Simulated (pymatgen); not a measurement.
# LiMnSiO₄: X-ray and neutron lines compared

LiMnSiO₄ (space group Imma, No. 74); a = 5.446 Å, b = 5.777 Å and c = 8.693 Å (computed by DFT). The two patterns below are simulations from the same structure, for Cu Kα radiation (1.5418 Å) and neutrons of 1.622 Å (without magnetic scattering). The axis d doesn’t depend on the wavelength, so lines of the same planes stand at the same place.

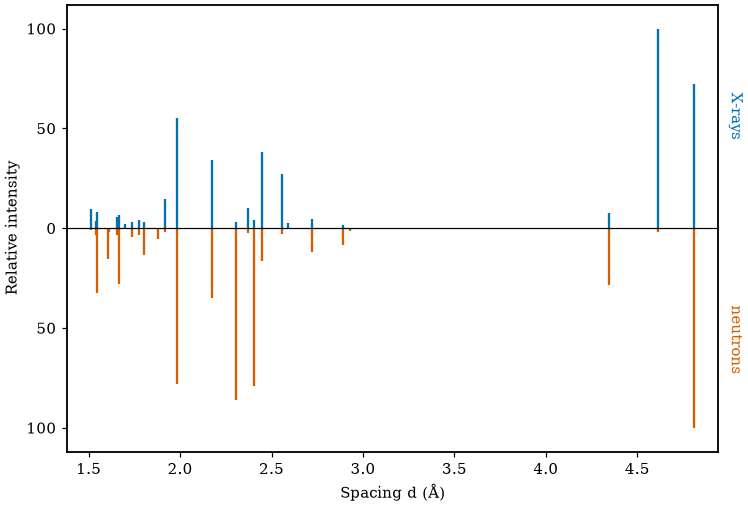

In the range that both cover, (101) (d = 4.615 Å) is the strongest line with X-rays and (011) (d = 4.811 Å) with neutrons. (202) goes from 3 % with X-rays to 86 % with neutrons. (101) goes from 100 % with X-rays to 2 % with neutrons. X-rays scatter from electrons, so Mn with 25 of them outweighs Li with 3, and the atoms' scattering falls off towards small d. Neutrons scatter from nuclei, without such a fall-off, and with scattering lengths that have nothing to do with the number of electrons: −3.7 fm for Mn, 4.1 fm for Si, 5.8 fm for O and −1.9 fm for Li. The negative sign of Mn and Li means a phase opposite to that of the other nuclei. The X-ray pattern was computed with B factors of 0.5 to 0.8 Å², the neutron pattern with B factors of 0.5 to 0.7 Å². Both patterns are scaled to their strongest line in the range shown, and some weak lines are left out. The structure is taken as given: this run doesn't tell whether it is the form that the compound takes at room conditions.

Wall times of the underlying runs (pymatgen, LiMnSiO4), all on 1 thread of Arm Neoverse V2, shared host:

| run | wall time |
| --- | --- |
| X-ray powder pattern | 1.2 s |
| neutron powder pattern | 1.3 s |
